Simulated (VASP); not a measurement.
# P: the band gap up a ladder of functionals, part 4 of 5

Which functional reproduces the measured band gap of P, and what does it cost? LASPH is on for some levels and off for others; the table marks which. The start is a cell from a database of measured crystal structures.

VASP 6.6.1, plane waves and PAW; the level of theory is named at each step.

So far, least gap on mesh and path (eV): step 6 (bands, level TB-mBJ) 0.183.

## Step 9: Starting orbitals for the hybrid

This step: PBE; plane waves and PAW (P) (VASP 6.6.1).

A hybrid converges badly from random orbitals, so a cheap semilocal run writes a WAVECAR on the same mesh first.

The input, INCAR:

```
SYSTEM = P
PREC = Accurate
ENCUT = 400
EDIFF = 1E-05
NELM = 100
ISMEAR = 0
SIGMA = 0.02
LREAL = .FALSE.
ALGO = Normal
GGA = PE
NBANDS = 16
LORBIT = 11
LWAVE = .TRUE.
LCHARG = .FALSE.
KPAR = 4
NCORE = 2
```

The input, POSCAR:

```
P
1.0
    1.6582000000     -5.2420000000      0.0000000000
    1.6582000000      5.2420000000      0.0000000000
    0.0000000000      0.0000000000      4.3793000000
P
4
Direct
    0.8983800000      0.1016200000      0.0806800000
    0.6016200000      0.3983800000      0.5806800000
    0.1016200000      0.8983800000      0.9193200000
    0.3983800000      0.6016200000      0.4193200000
```

The input, KPOINTS:

```
Automatic mesh
0
Gamma
4 4 3
0 0 0
```

PAW data sets: P (PBE family, release 64).

Launch:

```console
> mpirun -np 8 vasp_std
```

The program printed:

```text
[... set-up lines as in an earlier step ...]
 entering main loop
       N       E                     dE             d eps       ncg     rms          rms(c)
DAV:   1     0.509250843657E+02    0.50925E+02   -0.72945E+03   448   0.863E+02
DAV:   2    -0.186218997134E+02   -0.69547E+02   -0.66923E+02   616   0.149E+02
DAV:   3    -0.214827104558E+02   -0.28608E+01   -0.28477E+01   616   0.325E+01
DAV:   4    -0.215099349752E+02   -0.27225E-01   -0.27219E-01   552   0.390E+00
DAV:   5    -0.215104776269E+02   -0.54265E-03   -0.54263E-03   608   0.494E-01    0.102E+01
DAV:   6    -0.213944887190E+02    0.11599E+00   -0.61962E-02   504   0.137E+00    0.605E+00
DAV:   7    -0.213444592169E+02    0.50030E-01   -0.10660E-01   584   0.186E+00    0.282E-01
DAV:   8    -0.213444806669E+02   -0.21450E-04   -0.92923E-03   528   0.596E-01    0.114E-01
DAV:   9    -0.213445553196E+02   -0.74653E-04   -0.41170E-04   632   0.132E-01    0.714E-02
DAV:  10    -0.213445838239E+02   -0.28504E-04   -0.48779E-05   536   0.405E-02    0.305E-02
DAV:  11    -0.213445938181E+02   -0.99942E-05   -0.13468E-05   360   0.276E-02
   1 F= -.21344594E+02 E0= -.21344594E+02  d E =-.114221E-14
 writing wavefunctions
```

The job ended after 3 s (8 MPI ranks of Intel Xeon Platinum 8488C (Sapphire Rapids), shared host; peak memory 1.3 GiB; 20 s of CPU time).

OUTCAR, selected parts (step 9):

```text
   k-points           NKPTS =     14   k-points in BZ     NKDIM =     14   number of bands    NBANDS=     16

   NELECT =      20.0000    total number of electrons

 E-fermi :   6.6709

 k-point     1 :       0.0000    0.0000    0.0000
  band No.  band energies     occupation
    ...
      6       1.9357      2.00000
      7       2.5632      2.00000
      8       3.7584      2.00000
      9       4.0446      2.00000
     10       5.2303      2.00000
     11       7.3513      0.00000
     12       7.7217      0.00000
     13       8.4874      0.00000
     14       9.6113      0.00000
     15      11.9148      0.00000
    ...

  Total        1.0506668      1.2390937      0.3052350      0.0000000      0.0000000      0.0000000
  in kB       22.1109290     26.0763095      6.4235682      0.0000000      0.0000000      0.0000000
  external PRESSURE =      18.2036023 kB  Pullay stress =       0.0000000 kB

 POSITION                                       TOTAL-FORCE (eV/Angst)
 -----------------------------------------------------------------------------------
      1.65820     -4.17662      0.35332         0.000000      0.109335      0.026258
      1.65820     -1.06538      2.54297         0.000000     -0.109335      0.026258
      1.65820      4.17662      4.02598         0.000000     -0.109335     -0.026258
      1.65820      1.06538      1.83633         0.000000      0.109335     -0.026258
 -----------------------------------------------------------------------------------
    total drift:                               -0.000000      0.000000      0.000000

  FREE ENERGIE OF THE ION-ELECTRON SYSTEM (eV)
  ---------------------------------------------------
  free  energy   TOTEN  =       -21.3445938181 eV

  energy  without entropy=      -21.3445938181  energy(sigma->0) =      -21.34459382

[... 8 parts as in an earlier step ...]

[... 8 further parts left out ...]
```

This mesh shows a gap, but another run on the same cell finds none, so it misses the points where the bands meet.

Numbers from this step:

```
SCF cycles          : 11
bands               : 16
free energy (TOTEN) : -21.34 eV
Fermi energy        : 6.671 eV
pressure            : 1.820 GPa
```

Force by atom:

```
atom  x (eV/Å)  y (eV/Å)  z (eV/Å)   size
  P1     0.000     0.109     0.026  0.112
  P2     0.000    -0.109     0.026  0.112
  P3     0.000    -0.109    -0.026  0.112
  P4     0.000     0.109    -0.026  0.112
```

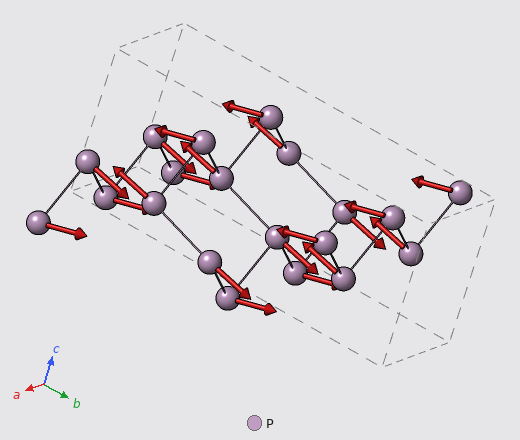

Force as arrows, the longest 0.112 eV/Å. 2×1×1 conventional cells are drawn. Some periodic images of atoms are drawn too.

## Step 10: Bands with HSE06

This step: HSE06; plane waves and PAW (P) (VASP 6.6.1).

HSE06 mixes in a quarter of exact exchange at short range, at far higher cost; in semiconductors this cures much of the gap error, while metals seldom gain.

The input, INCAR:

```
SYSTEM = P
PREC = Accurate
ENCUT = 400
EDIFF = 1E-06
NELM = 100
ISMEAR = 0
SIGMA = 0.02
LREAL = .FALSE.
ALGO = Normal
LHFCALC = .TRUE.
AEXX = 0.25
GGA = PE
HFSCREEN = 0.2
LASPH = .TRUE.
NBANDS = 16
PRECFOCK = Fast
LORBIT = 11
LWAVE = .FALSE.
LCHARG = .FALSE.
KPAR = 4
```

POSCAR is that of step 9.

KPOINTS is that of step 9.

The input, KPOINTS_OPT:

```
Line mode
6
Line-mode
Reciprocal
  0.00000000   0.00000000   0.00000000 GAMMA
  0.27501611   0.27501611   0.00000000 X

  0.27501611   0.27501611   0.00000000 X
  0.00000000   0.50000000   0.00000000 S

  0.00000000   0.50000000   0.00000000 S
  0.00000000   0.50000000   0.50000000 R

  0.00000000   0.50000000   0.50000000 R
  0.27501611   0.27501611   0.50000000 A

  0.27501611   0.27501611   0.50000000 A
  0.00000000   0.00000000   0.50000000 Z

  0.00000000   0.00000000   0.50000000 Z
  0.00000000   0.00000000   0.00000000 GAMMA

  0.00000000   0.00000000   0.00000000 GAMMA
 -0.50000000   0.50000000   0.00000000 Y

 -0.50000000   0.50000000   0.00000000 Y
 -0.27501611   0.72498389   0.00000000 X1

 -0.27501611   0.72498389   0.00000000 X1
 -0.27501611   0.72498389   0.50000000 A1

 -0.27501611   0.72498389   0.50000000 A1
 -0.50000000   0.50000000   0.50000000 T

 -0.50000000   0.50000000   0.50000000 T
 -0.50000000   0.50000000   0.00000000 Y

  0.00000000   0.00000000   0.50000000 Z
 -0.50000000   0.50000000   0.50000000 T
```

The WAVECAR or CHGCAR of an earlier step is read.

Launch:

```console
> mpirun -np 8 vasp_std
```

The program printed:

```text
[banner, memory and clock lines left out]
running    8 mpi-ranks, on    1 nodes
[...]
|                                                                             |
|           W    W    AA    RRRRR   N    N  II  N    N   GGGG   !!!           |
|           W    W   A  A   R    R  NN   N  II  NN   N  G    G  !!!           |
|           W    W  A    A  R    R  N N  N  II  N N  N  G       !!!           |
|           W WW W  AAAAAA  RRRRR   N  N N  II  N  N N  G  GGG   !            |
|           WW  WW  A    A  R   R   N   NN  II  N   NN  G    G                |
|           W    W  A    A  R    R  N    N  II  N    N   GGGG   !!!           |
|                                                                             |
|     For optimal performance we recommend to set                             |
|       NCORE = 2 up to number-of-cores-per-socket                            |
|     NCORE specifies how many cores store one orbital (NPAR=cpu/NCORE).      |
|     This setting can greatly improve the performance of VASP for DFT.       |
[...]
DAV:   9    -0.257082576044E+02    0.12714E-05   -0.83872E-07   328   0.590E-03    0.287E-02
DAV:  10    -0.257082572657E+02    0.33874E-06   -0.33325E-07   312   0.387E-03
   1 F= -.25708257E+02 E0= -.25708257E+02  d E =-.337944E-20
 Start KPOINTS_OPT (optional k-point list driver)
k-point batch [1-14\72]
       N       E                     dE             ncg
DAV:   1     0.756155935334E+03   -0.57626E+04      448
DAV:   2    -0.247456166084E+03   -0.10036E+04      616
DAV:   3    -0.348728222074E+03   -0.10127E+03      528
DAV:   4    -0.350307448543E+03   -0.15792E+01      576
DAV:   5    -0.350330549526E+03   -0.23101E-01      568
DAV:   6    -0.350330962114E+03   -0.41259E-03      560
DAV:   7    -0.350330972485E+03   -0.10371E-04      552
DAV:   8    -0.350330972789E+03   -0.30410E-06      440
[...]
k-point batch [71-72\72]
       N       E                     dE             ncg
DAV:   1     0.467254952221E+04   -0.74698E+03       64
DAV:   2     0.453014138251E+04   -0.14241E+03       80
DAV:   3     0.451500823730E+04   -0.15133E+02       80
DAV:   4     0.451461985875E+04   -0.38838E+00       80
DAV:   5     0.451461333334E+04   -0.65254E-02       80
DAV:   6     0.451461320478E+04   -0.12856E-03       80
DAV:   7     0.451461320139E+04   -0.33836E-05       72
DAV:   8     0.451461320129E+04   -0.10036E-06       56
```

Wall time 2.4 min (8 MPI ranks); peak memory 2.3 GiB.

OUTCAR, selected parts (step 10):

```text
 POSITION                                       TOTAL-FORCE (eV/Angst)
 -----------------------------------------------------------------------------------
      1.65820     -4.17662      0.35332         0.000000     -0.279719      0.242858
      1.65820     -1.06538      2.54297         0.000000      0.279719      0.242858
      1.65820      4.17662      4.02598         0.000000      0.279719     -0.242858
      1.65820      1.06538      1.83633         0.000000     -0.279719     -0.242858
 -----------------------------------------------------------------------------------
    total drift:                                0.000000      0.000002      0.000000

  FREE ENERGIE OF THE ION-ELECTRON SYSTEM (eV)
  ---------------------------------------------------
  free  energy   TOTEN  =       -25.7082572657 eV

  energy  without entropy=      -25.7082572657  energy(sigma->0) =      -25.70825727

[... 1 part as in an earlier step ...]

[... 2 further parts left out ...]
[key lines of the parts left out:]
E-fermi :   6.6643
```

The k-mesh is coarse for exact exchange; levels may shift by about 0.1 eV on a finer one.

The electronic bands at the labelled points (eV, zero at the valence-band top; v1 is the highest filled band, c1 the lowest empty one):

```
    point     v4     v3     v2     v1    c1    c2    c3    c4
        Γ  -4.71  -3.40  -3.08  -1.81  1.12  1.57  2.46  3.68
        X  -4.35  -4.01  -3.31  -2.74  1.11  1.27  1.36  2.33
        S  -3.98  -3.98  -3.19  -3.19  1.19  1.19  1.56  1.56
        R  -6.43  -6.43  -2.45  -2.45  2.12  2.12  4.60  4.60
        A  -5.43  -5.43  -2.38  -2.38  2.40  2.40  4.29  4.29
        Z  -3.75  -3.75  -1.67  -1.67  1.91  1.91  3.13  3.13
        Γ  -4.71  -3.40  -3.08  -1.81  1.12  1.57  2.46  3.68
        Y  -4.91  -2.75  -2.05   0.00  0.29  1.10  2.88  3.46
       X1  -4.35  -4.01  -3.31  -2.74  1.11  1.27  1.36  2.33
       A1  -5.43  -5.43  -2.38  -2.38  2.40  2.40  4.29  4.29
        T  -3.13  -3.13  -2.00  -2.00  1.86  1.86  3.08  3.08
        Y  -4.91  -2.75  -2.05   0.00  0.29  1.10  2.88  3.46
jump to Z  -3.75  -3.75  -1.67  -1.67  1.91  1.91  3.13  3.13
        T  -3.13  -3.13  -2.00  -2.00  1.86  1.86  3.08  3.08
```

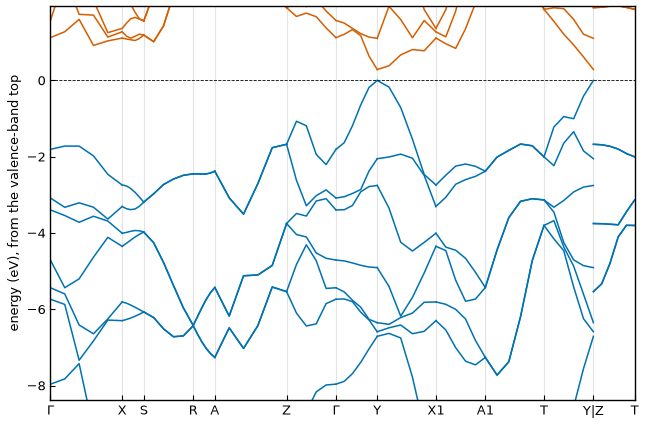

Electronic bands along the path; lines of filled and empty bands in two colours.

The gap is 0.29 eV, direct at Y. LDA gave none; this run took 8.5 times the core time, on fewer points of the path. The direct gap lies +0.01 eV from the measured 0.28 eV.

## Step 11: Bands with HSEsol

This step: HSEsol; plane waves and PAW (P) (VASP 6.6.1).

HSEsol is the screened hybrid built on PBEsol.

Changes to INCAR since step 10:

```diff
@@ -11,3 +11,3 @@
 AEXX = 0.25
-GGA = PE
+GGA = PS
 HFSCREEN = 0.2
```

POSCAR is that of step 10.

KPOINTS is that of step 10.

KPOINTS_OPT is that of step 10.

Launch:

```console
> mpirun -np 8 vasp_std
```

The program printed:

```text
[banner, memory and clock lines left out]
running    8 mpi-ranks, on    1 nodes
[...]
[... a notice as in an earlier step ...]

 [... a notice as in an earlier step ...]

 LDA part: xc-table for (Slater+PW92), standard interpolation
 found WAVECAR, reading the header
 POSCAR, INCAR and KPOINTS ok, starting setup
[...]
reading WAVECAR
 the WAVECAR file was read successfully
 initial charge from wavefunction
 entering main loop
       N       E                     dE             d eps       ncg     rms          rms(c)
DAV:   1    -0.267333444142E+02   -0.26733E+02   -0.59055E-01   480   0.448E+00    0.187E+00
DAV:   2    -0.267412584292E+02   -0.79140E-02   -0.33394E-02   600   0.102E+00    0.131E+00
DAV:   3    -0.267408703350E+02    0.38809E-03   -0.30614E-03   584   0.294E-01    0.775E-01
DAV:   4    -0.267403518249E+02    0.51851E-03   -0.80904E-04   576   0.158E-01    0.425E-01
[...]
DAV:   8    -0.267401502127E+02    0.37074E-05   -0.28389E-06   464   0.992E-03    0.393E-02
DAV:   9    -0.267401491546E+02    0.10581E-05   -0.84465E-07   328   0.565E-03    0.221E-02
DAV:  10    -0.267401488823E+02    0.27225E-06   -0.28957E-07   328   0.344E-03
   1 F= -.26740149E+02 E0= -.26740149E+02  d E =-.370124E-12
 Start KPOINTS_OPT (optional k-point list driver)
k-point batch [1-14\72]
       N       E                     dE             ncg
DAV:   1     0.740505905739E+03   -0.57782E+04      448
DAV:   2    -0.259655177216E+03   -0.10002E+04      616
DAV:   3    -0.361117569441E+03   -0.10146E+03      528
DAV:   4    -0.362699042178E+03   -0.15815E+01      576
DAV:   5    -0.362721872353E+03   -0.22830E-01      568
DAV:   6    -0.362722271026E+03   -0.39867E-03      560
DAV:   7    -0.362722280800E+03   -0.97741E-05      552
DAV:   8    -0.362722281082E+03   -0.28168E-06      432
[...]
k-point batch [71-72\72]
       N       E                     dE             ncg
DAV:   1     0.467045396426E+04   -0.74908E+03       64
DAV:   2     0.452846606904E+04   -0.14199E+03       80
DAV:   3     0.451330423300E+04   -0.15162E+02       80
DAV:   4     0.451291382230E+04   -0.39041E+00       80
DAV:   5     0.451290733228E+04   -0.64900E-02       80
DAV:   6     0.451290720623E+04   -0.12604E-03       80
DAV:   7     0.451290720298E+04   -0.32563E-05       64
DAV:   8     0.451290720288E+04   -0.94751E-07       64
```

It took 2.5 min on 8 MPI ranks; peak memory 2.2 GiB.

Parts of OUTCAR (step 11):

```text
 POSITION                                       TOTAL-FORCE (eV/Angst)
 -----------------------------------------------------------------------------------
      1.65820     -4.17662      0.35332         0.000000     -0.275946      0.234553
      1.65820     -1.06538      2.54297         0.000000      0.275946      0.234553
      1.65820      4.17662      4.02598         0.000000      0.275946     -0.234553
      1.65820      1.06538      1.83633         0.000000     -0.275946     -0.234553
 -----------------------------------------------------------------------------------
    total drift:                                0.000000      0.000003      0.000000

  FREE ENERGIE OF THE ION-ELECTRON SYSTEM (eV)
  ---------------------------------------------------
  free  energy   TOTEN  =       -26.7401488823 eV

  energy  without entropy=      -26.7401488823  energy(sigma->0) =      -26.74014888

[... 2 parts as in an earlier step ...]

[... 1 further part left out ...]
[key lines of the parts left out:]
E-fermi :   6.6412
```

The electronic bands at the labelled points (eV, zero at the valence-band top; v1 is the highest filled band, c1 the lowest empty one):

```
    point     v4     v3     v2     v1    c1    c2    c3    c4
        Γ  -4.73  -3.44  -3.10  -1.84  1.05  1.50  2.39  3.64
        X  -4.39  -4.03  -3.34  -2.77  1.03  1.21  1.29  2.26
        S  -4.00  -4.00  -3.22  -3.22  1.11  1.11  1.49  1.49
        R  -6.47  -6.47  -2.47  -2.47  2.04  2.04  4.56  4.56
        A  -5.46  -5.46  -2.41  -2.41  2.33  2.33  4.23  4.23
        Z  -3.77  -3.77  -1.69  -1.69  1.85  1.85  3.08  3.08
        Γ  -4.73  -3.44  -3.10  -1.84  1.05  1.50  2.39  3.64
        Y  -4.94  -2.77  -2.08   0.00  0.21  1.02  2.82  3.42
       X1  -4.39  -4.03  -3.34  -2.77  1.03  1.21  1.29  2.26
       A1  -5.46  -5.46  -2.41  -2.41  2.33  2.33  4.23  4.23
        T  -3.15  -3.15  -2.03  -2.03  1.80  1.80  3.01  3.01
        Y  -4.94  -2.77  -2.08   0.00  0.21  1.02  2.82  3.42
jump to Z  -3.77  -3.77  -1.69  -1.69  1.85  1.85  3.08  3.08
        T  -3.15  -3.15  -2.03  -2.03  1.80  1.80  3.01  3.01
```

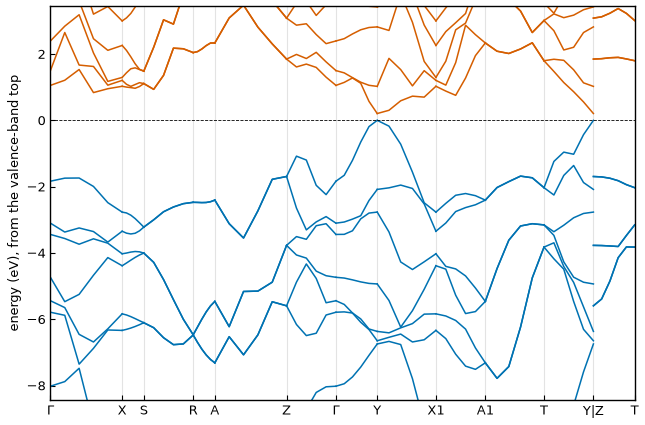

Electronic bands along the path; lines of filled and empty bands in two colours.

The gap is 0.21 eV, direct at Y. LDA gave none; this run took 8.9 times the core time, on fewer points of the path. The direct gap lies -0.07 eV from the measured 0.28 eV.

(Part 4 of 5 ends here.)

[Lines on the potential files, build, host, timing and source positions are cut from VASP's logs without a mark.]

[Logs are printed without paths, hosts, clocks, repeated set-up lines and the standing remarks that a program may print on its own settings, such as how far it seeks lower states.]

[Hosts, paths, dates, database ids (printed as entryN), source tags and the programs' standing remarks are cut or masked in the printed files.]

[A measured line is paired with the nearest computed mode of its activity, which favours agreement.]

[In band tables of VASP the shares of atoms and orbitals are scaled to a sum of 1 inside the atoms' spheres.]
